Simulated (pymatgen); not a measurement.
# CaNi₂P₂ seen with X-rays and with neutrons

CaNi₂P₂ (space group I4/mmm, No. 139), a = 3.889 Å and c = 9.311 Å (computed by DFT). The two patterns below are simulations from the same structure, for Cu Kα radiation (1.5418 Å) and neutrons of 1 Å (without magnetic scattering). The axis Q = 4π sin θ/λ doesn’t depend on the wavelength, so lines of the same planes stand at the same place.

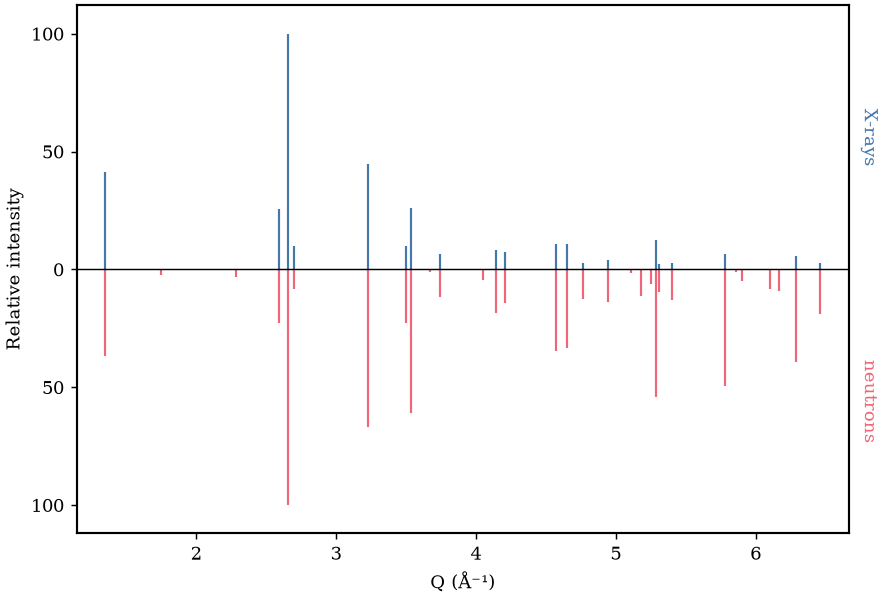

(112), at d = 2.368 Å, is the strongest line with both in the range shown. (314) goes from 7 % with X-rays to 49 % with neutrons. X-rays scatter from electrons, so Ni with 28 of them outweighs P with 15, and the atoms' scattering falls off towards high Q. Neutrons scatter from nuclei, without such a fall-off, and with scattering lengths that have nothing to do with the number of electrons: 10.3 fm for Ni, 4.7 fm for Ca and 5.1 fm for P. The X-ray pattern was computed with B factors of 1.6 to 1.9 Å², the neutron pattern with the atoms at rest. Both patterns are scaled to their strongest line in the range shown; lines under about 2 % are missing. The run says nothing on whether this crystal structure is the stable one.

Run times and hardware (pymatgen, CaNi2P2), all on 1 thread of Arm Neoverse V2, shared host:

| run | wall time |
| --- | --- |
| X-ray powder pattern | 1.3 s |
| neutron powder pattern | 1.3 s |
